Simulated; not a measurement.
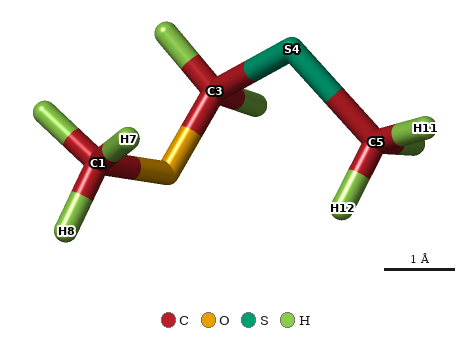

Fig. 1: The starting structure (stick view, seen at a tilt; atoms are numbered from 1 in the order of the input). Bond lengths as drawn: C–H 1.09 to 1.10 Å, C–O 1.39 to 1.41 Å and C–S 1.80 to 1.81 Å.

**Molecular dynamics of C₃H₈OS (part 1 of 2)**

System: C₃H₈OS, SMILES COCSC.
Method: RKS PBE-d3bj/def2-SVP.

The geometry comes from this level: PBE0-D4/def2-TZVP. Figures and captions count atoms from 1; the log counts them from 0 in places.

### The input
```yaml
crystal:
  periodic: [false, false, false]
  atoms:
    - {symbol: C, position_ang: [-1.290302, 1.172192, 0.934574]}
    - {symbol: O, position_ang: [-0.029963, 1.183710, 0.309675]}
    - {symbol: C, position_ang: [0.806672, 0.148447, 0.718022]}
    - {symbol: S, position_ang: [0.329316, -1.504144, 0.156894]}
    - {symbol: C, position_ang: [0.573502, -1.280465, -1.610762]}
    - {symbol: H, position_ang: [-1.190181, 1.273172, 2.023787]}
    - {symbol: H, position_ang: [-1.835586, 0.247757, 0.715577]}
    - {symbol: H, position_ang: [-1.847654, 2.024351, 0.547163]}
    - {symbol: H, position_ang: [1.799512, 0.380145, 0.328308]}
    - {symbol: H, position_ang: [0.858238, 0.075428, 1.812812]}
    - {symbol: H, position_ang: [0.246635, -2.197392, -2.101339]}
    - {symbol: H, position_ang: [-0.026235, -0.447568, -1.977340]}
    - {symbol: H, position_ang: [1.626545, -1.110433, -1.842672]}
basis:
  gaussian: {orbitals: def2-SVP}
hamiltonian: {xc: {name: PBE}, dispersion: d3bj}
md: {timestep: 1 fs, n_steps: 20, ensemble: nve, temperature: 500, initial_velocities: maxwell_boltzmann, seed: 725}
```

Launch command:
```bash
dft run in.yaml --threads 4 --pin off --events-out ev --progress --plain --max-ram 10444MiB
```

### Output
```
Functional definition: PBE
  name "PBE"
  cite "Perdew, Burke & Ernzerhof, Phys. Rev. Lett. 77, 3865 (1996) doi:10.1103/PhysRevLett.77.3865"
  parent pbe
  parameter kappa = 0.804
  parameter beta = 0.06672455060314922
  exchange = pbe_x(kappa = kappa, mu = beta*pi^2/3)
  correlation = pbe_c(beta = beta)
1286 factors; their error is unknown
mean field evaluation 1: about -16094.1121 eV, gradient 6.6e1 eV
mean field evaluation 2: about -16076.4261 eV, gradient 1.1e2 eV
mean field evaluation 4: about -16104.6142 eV, gradient 7.8e0 eV
mean field evaluation 8: about -16104.7249 eV, gradient 1.4e-1 eV
mean field evaluation 16: about -16104.6661 eV, gradient 5.0e-4 eV
mean field -16104.66614681 eV, -591.8355647607 hartree, gradient 1.6e-5 eV, S^2 0.000000; 0 other end points of the search recorded, 0 dependent functions left out
the calculation of the forces begins
reference -16104.66618067 eV, -591.8355660049 hartree; 25, 25 occupied and 89, 89 virtual orbitals, 1286 factors
md step     0: t =     0.00 fs  T =   500.0 K  F+E_penalty+E_count = -16104.93723771 eV  E_kin = 0.710930 eV  conserved = -16104.22630772 eV  (30 SCF iters)
these checks for a lower state are left out or cut short: starts, cluster_reference, orbital_swaps, neighbouring_geometries, increment
1286 factors; their error is unknown
mean field -16104.55813264 eV, -591.8315953131 hartree, gradient 1.6e-5 eV, S^2 0.000000; 0 other end points of the search recorded, 0 dependent functions left out
[... from here on the field's lines of each further geometry are left out, up to the last ...]
md step     1: t =     1.00 fs  T =   430.0 K  F+E_penalty+E_count = -16104.82902804 eV  E_kin = 0.611447 eV  conserved = -16104.21758071 eV  (30 SCF iters, 3 dispersion substeps)
md step     2: t =     2.00 fs  T =   330.2 K  F+E_penalty+E_count = -16104.67515675 eV  E_kin = 0.469551 eV  conserved = -16104.20560573 eV  (30 SCF iters, 3 dispersion substeps)
md step     3: t =     3.00 fs  T =   302.3 K  F+E_penalty+E_count = -16104.64025685 eV  E_kin = 0.429847 eV  conserved = -16104.21041005 eV  (29 SCF iters, 3 dispersion substeps)
md step     4: t =     4.00 fs  T =   315.1 K  F+E_penalty+E_count = -16104.66633920 eV  E_kin = 0.448025 eV  conserved = -16104.21831382 eV  (30 SCF iters, 3 dispersion substeps)
md step     5: t =     5.00 fs  T =   294.4 K  F+E_penalty+E_count = -16104.63541469 eV  E_kin = 0.418645 eV  conserved = -16104.21676965 eV  (30 SCF iters, 3 dispersion substeps)
md step     6: t =     6.00 fs  T =   239.8 K  F+E_penalty+E_count = -16104.55335751 eV  E_kin = 0.340971 eV  conserved = -16104.21238670 eV  (30 SCF iters, 3 dispersion substeps)
md step     7: t =     7.00 fs  T =   190.9 K  F+E_penalty+E_count = -16104.48127720 eV  E_kin = 0.271480 eV  conserved = -16104.20979707 eV  (30 SCF iters, 3 dispersion substeps)
md step     8: t =     8.00 fs  T =   180.4 K  F+E_penalty+E_count = -16104.46443862 eV  E_kin = 0.256532 eV  conserved = -16104.20790678 eV  (30 SCF iters, 3 dispersion substeps)
md step     9: t =     9.00 fs  T =   228.8 K  F+E_penalty+E_count = -16104.53377133 eV  E_kin = 0.325308 eV  conserved = -16104.20846372 eV  (30 SCF iters, 3 dispersion substeps)
md step    10: t =    10.00 fs  T =   323.4 K  F+E_penalty+E_count = -16104.67539272 eV  E_kin = 0.459810 eV  conserved = -16104.21558291 eV  (30 SCF iters, 3 dispersion substeps)
md step    11: t =    11.00 fs  T =   396.0 K  F+E_penalty+E_count = -16104.78598781 eV  E_kin = 0.563115 eV  conserved = -16104.22287268 eV  (30 SCF iters, 3 dispersion substeps)
md step    12: t =    12.00 fs  T =   385.8 K  F+E_penalty+E_count = -16104.76864207 eV  E_kin = 0.548513 eV  conserved = -16104.22012932 eV  (30 SCF iters, 3 dispersion substeps)
md step    13: t =    13.00 fs  T =   324.3 K  F+E_penalty+E_count = -16104.67171941 eV  E_kin = 0.461174 eV  conserved = -16104.21054510 eV  (30 SCF iters, 3 dispersion substeps)
md step    14: t =    14.00 fs  T =   299.9 K  F+E_penalty+E_count = -16104.63513572 eV  E_kin = 0.426356 eV  conserved = -16104.20877951 eV  (30 SCF iters, 3 dispersion substeps)
md step    15: t =    15.00 fs  T =   327.8 K  F+E_penalty+E_count = -16104.68298729 eV  E_kin = 0.466052 eV  conserved = -16104.21693501 eV  (29 SCF iters, 3 dispersion substeps)
md step    16: t =    16.00 fs  T =   338.7 K  F+E_penalty+E_count = -16104.70081150 eV  E_kin = 0.481558 eV  conserved = -16104.21925348 eV  (30 SCF iters, 3 dispersion substeps)
md step    17: t =    17.00 fs  T =   299.4 K  F+E_penalty+E_count = -16104.64088688 eV  E_kin = 0.425729 eV  conserved = -16104.21515799 eV  (30 SCF iters, 3 dispersion substeps)
md step    18: t =    18.00 fs  T =   240.6 K  F+E_penalty+E_count = -16104.55343514 eV  E_kin = 0.342040 eV  conserved = -16104.21139480 eV  (30 SCF iters, 3 dispersion substeps)
md step    19: t =    19.00 fs  T =   204.0 K  F+E_penalty+E_count = -16104.49861383 eV  E_kin = 0.289999 eV  conserved = -16104.20861520 eV  (30 SCF iters, 3 dispersion substeps)
the calculation of the forces begins
reference -16104.25792588 eV, -591.8205629179 hartree; 25, 25 occupied and 89, 89 virtual orbitals, 1286 factors
1286 factors; their error is unknown
mean field -16104.25789136 eV, -591.8205616494 hartree, gradient 2.2e-5 eV, S^2 0.000000; 1 other end points of the search recorded, 0 dependent functions left out
the calculation of the forces begins
reference -16104.25792588 eV, -591.8205629179 hartree; 25, 25 occupied and 89, 89 virtual orbitals, 1286 factors
md step    20: t =    20.00 fs  T =   221.0 K  F+E_penalty+E_count = -16104.52228996 eV  E_kin = 0.314206 eV  conserved = -16104.20808356 eV  (31 SCF iters, 3 dispersion substeps)
```

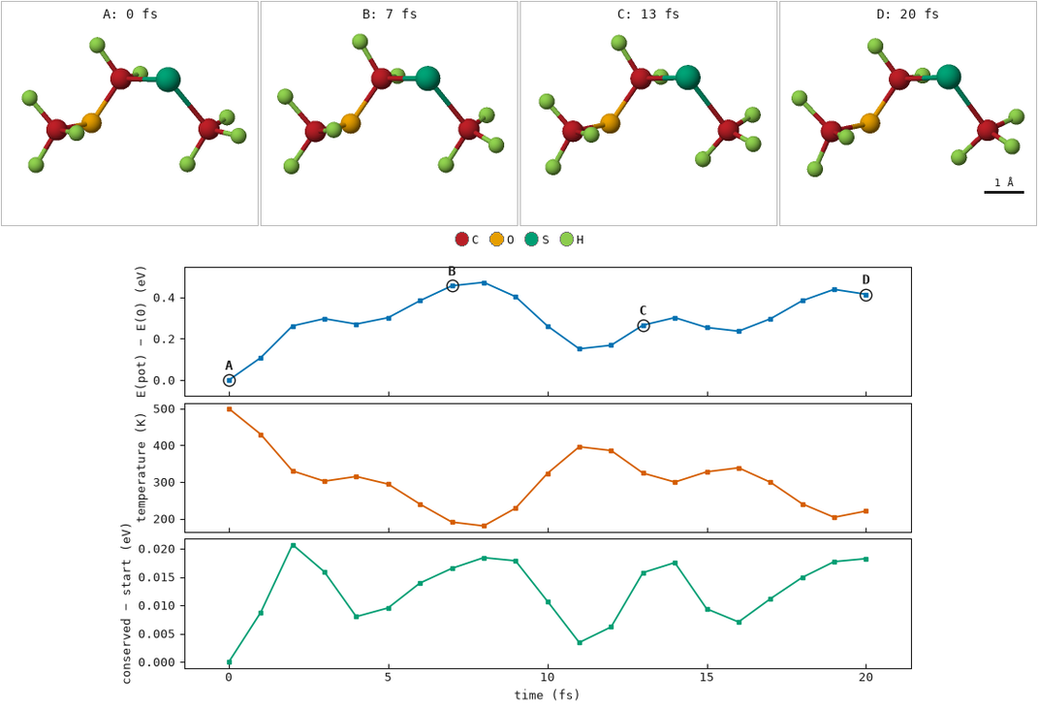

Fig. 2: Frames of the molecular dynamics (ball-and-stick, seen at a tilt) above the curves, on which the letters mark them. The trajectory kept here has 21 frames over 20 fs. The temperature starts at 500 K, ranges from 180 to 500 K and averages 306 K over the second half. The potential energy ends 0.415 eV above its first value. The conserved quantity stays within 0.021 eV. After an unweighted best fit of the last frame on the first, the root-mean-square displacement is 0.19 Å, and H12 has moved furthest (0.39 Å).

```
Total energy: -16104.52232447 eV, -591.8302793872 hartree
Atom 0 at    -1.349195     1.270489     0.960369 Å, force     2.279304     2.255942     1.442065 eV/Å
Atom 1 at    -0.065360     1.168303     0.304800 Å, force    -0.562419     0.235343    -0.305536 eV/Å
Atom 2 at     0.802208     0.160157     0.700141 Å, force    -1.063114    -0.718823     0.281629 eV/Å
Atom 3 at     0.370548    -1.573330     0.175648 Å, force    -0.113637     0.188196    -0.713641 eV/Å
Atom 4 at     0.590669    -1.236011    -1.651968 Å, force    -1.308572    -0.873279     0.314649 eV/Å
Atom 5 at    -1.183373     1.526798     2.135448 Å, force    -0.587503    -0.654577    -2.206186 eV/Å
Atom 6 at    -1.989814     0.450852     0.771814 Å, force    -0.843484    -1.948552     0.088643 eV/Å
Atom 7 at    -1.843509     2.117831     0.439099 Å, force     0.129882     0.203599     0.378112 eV/Å
Atom 8 at     1.776059     0.300779     0.235199 Å, force     0.560025     0.624149    -0.002940 eV/Å
Atom 9 at     0.827478     0.088895     1.797169 Å, force     0.426719    -0.023810     0.500382 eV/Å
Atom 10 at    -0.002153    -2.035024    -2.221732 Å, force     0.125172     1.121579     0.550787 eV/Å
Atom 11 at     0.236375    -0.175838    -1.790852 Å, force     0.146563    -0.736318    -0.348045 eV/Å
Atom 12 at     1.611003    -1.424300    -1.982253 Å, force     0.811062     0.326551     0.020080 eV/Å
Dipole moment:    -0.060371     0.167465    -0.006046 e Å
```

### Trajectory as extended XYZ (Å, eV, eV/Å), 21 frames, from step=0 to step=20
```
13
Properties=species:S:1:pos:R:3:forces:R:3 step=0 time_fs=0.0 energy=-16104.93724 temperature=500.0
C    -1.2903    1.1722    0.9346    0.3224   0.0471  -0.1854
O    -0.0300    1.1837    0.3097    0.1263   0.2908  -0.2690
C     0.8067    0.1484    0.7180   -0.2712   0.2221  -0.1673
S     0.3293   -1.5041    0.1569   -0.2090  -0.6512   0.3505
C     0.5735   -1.2805   -1.6108   -0.0294  -0.0187   0.1628
H    -1.1902    1.2732    2.0238   -0.0166   0.0414   0.6035
H    -1.8356    0.2478    0.7156   -0.3230  -0.5188  -0.0811
H    -1.8477    2.0244    0.5472   -0.3374   0.4504  -0.1844
H     1.7995    0.3801    0.3283    0.5685   0.1333  -0.1987
H     0.8582    0.0754    1.8128    0.0692  -0.0993   0.6086
H     0.2466   -2.1974   -2.1013   -0.1655  -0.4665  -0.2655
H    -0.0262   -0.4476   -1.9773   -0.3017   0.4692  -0.2051
H     1.6265   -1.1104   -1.8427    0.5673   0.1002  -0.1689
13
Properties=species:S:1:pos:R:3:forces:R:3 step=1 time_fs=1.0 energy=-16104.82903 temperature=430.0
C    -1.2894    1.1833    0.9346   -0.3809  -1.2145  -1.6675
O    -0.0346    1.1839    0.3094    0.3035   0.1492  -0.1976
C     0.8022    0.1373    0.7158    0.1258   0.6787   0.0092
S     0.3327   -1.5051    0.1592   -0.2841  -0.7325   0.1961
C     0.5724   -1.2821   -1.6141    1.0591   0.7592   0.7359
H    -1.2061    1.2707    1.9825    0.2417   0.2234   2.2607
H    -1.8416    0.2158    0.7342    0.1000   0.4879  -0.0364
H    -1.8449    2.0392    0.5629   -0.4422   0.4520  -0.3518
H     1.7988    0.4015    0.3279    0.2983  -0.0501  -0.1526
H     0.8861    0.0680    1.8191   -0.0755  -0.0749   0.2928
H     0.2188   -2.1515   -2.1090   -0.3819  -1.4756  -0.7277
H    -0.0034   -0.4489   -1.9821   -0.5436   0.9108  -0.2340
H     1.6452   -1.1037   -1.8336   -0.0202  -0.1136  -0.1272
13
Properties=species:S:1:pos:R:3:forces:R:3 step=2 time_fs=2.0 energy=-16104.67516 temperature=330.2
C    -1.2887    1.1934    0.9334   -0.9294  -1.9185  -2.4723
O    -0.0391    1.1842    0.3090    0.4380   0.0186  -0.1155
C     0.7979    0.1267    0.7136    0.6174   1.1376   0.2438
S     0.3360   -1.5062    0.1617   -0.3545  -0.8126   0.0357
C     0.5721   -1.2831   -1.6169    1.6842   1.2321   0.9368
H    -1.2197    1.2703    1.9629    0.4024   0.3200   3.1896
H    -1.8466    0.1886    0.7524    0.3636   1.2031  -0.0607
H    -1.8464    2.0583    0.5753   -0.4068   0.2777  -0.4161
H     1.8009    0.4223    0.3261   -0.0463  -0.2587  -0.0711
H     0.9131    0.0598    1.8282   -0.2332  -0.0405  -0.1033
H     0.1872   -2.1196   -2.1236   -0.4369  -1.8938  -0.9074
H     0.0142   -0.4415   -1.9891   -0.5680   1.0446  -0.1468
H     1.6636   -1.0980   -1.8257   -0.5305  -0.3097  -0.1126
13
Properties=species:S:1:pos:R:3:forces:R:3 step=3 time_fs=3.0 energy=-16104.64026 temperature=302.3
C    -1.2888    1.2020    0.9301   -1.2571  -2.0396  -1.8262
O    -0.0433    1.1845    0.3085    0.5386  -0.0919  -0.0387
C     0.7941    0.1171    0.7116    1.0588   1.5543   0.4508
S     0.3392   -1.5076    0.1641   -0.4170  -0.8900  -0.1195
C     0.5731   -1.2832   -1.6190    1.5411   1.1927   0.5720
H    -1.2294    1.2730    1.9737    0.4230   0.3076   2.6214
H    -1.8482    0.1729    0.7701    0.4614   1.5778  -0.1347
H    -1.8518    2.0801    0.5837   -0.2544  -0.0265  -0.3881
H     1.8026    0.4407    0.3235   -0.3393  -0.4507  -0.0002
H     0.9380    0.0512    1.8364   -0.3882  -0.0019  -0.4452
H     0.1515   -2.1059   -2.1468   -0.1604  -1.4887  -0.6177
H     0.0264   -0.4240   -1.9974   -0.3790   0.8092   0.0590
H     1.6770   -1.0954   -1.8188   -0.8276  -0.4523  -0.1329
13
Properties=species:S:1:pos:R:3:forces:R:3 step=4 time_fs=4.0 energy=-16104.66634 temperature=315.1
C    -1.2900    1.2089    0.9254   -1.3898  -1.7629  -0.2341
O    -0.0471    1.1848    0.3080    0.6102  -0.1748   0.0271
C     0.7911    0.1087    0.7099    1.3472   1.8869   0.5729
S     0.3422   -1.5092    0.1665   -0.4697  -0.9620  -0.2648
C     0.5754   -1.2823   -1.6206    0.7995   0.8651  -0.1272
H    -1.2351    1.2787    2.0097    0.3622   0.2439   1.0734
H    -1.8453    0.1722    0.7864    0.4204   1.6438  -0.2297
H    -1.8596    2.1016    0.5883   -0.0483  -0.3670  -0.3065
H     1.8010    0.4548    0.3210   -0.5014  -0.5903   0.0314
H     0.9591    0.0426    1.8402   -0.5194   0.0369  -0.6462
H     0.1142   -2.1065   -2.1760    0.3471  -0.6261  -0.0304
H     0.0350   -0.3989   -2.0053   -0.0869   0.3342   0.3160
H     1.6825   -1.0970   -1.8133   -0.8713  -0.5278  -0.1818
13
Properties=species:S:1:pos:R:3:forces:R:3 step=5 time_fs=5.0 energy=-16104.63542 temperature=294.4
C    -1.2922    1.2144    0.9205   -1.3285  -1.2480   1.2939
O    -0.0506    1.1849    0.3075    0.6522  -0.2277   0.0834
C     0.7892    0.1018    0.7087    1.4286   2.1078   0.5837
S     0.3451   -1.5111    0.1688   -0.5113  -1.0240  -0.4008
C     0.5783   -1.2807   -1.6223   -0.1622   0.5485  -0.7686
H    -1.2373    1.2867    2.0560    0.2836   0.1850  -0.4275
H    -1.8385    0.1873    0.8006    0.2471   1.4090  -0.3256
H    -1.8678    2.1196    0.5901    0.1438  -0.6478  -0.2144
H     1.7946    0.4632    0.3188   -0.5000  -0.6548   0.0119
H     0.9753    0.0344    1.8379   -0.6083   0.0723  -0.6683
H     0.0803   -2.1131   -2.2055    0.8428   0.1946   0.5455
H     0.0427   -0.3705   -2.0101    0.1828  -0.1759   0.5389
H     1.6796   -1.1037   -1.8095   -0.6707  -0.5391  -0.2520
```

Cost: the run behind this (13 atoms in its input) needed 24 s of wall time on 4 threads of Arm Neoverse V1. The host was shared with other jobs. The program was a development build.
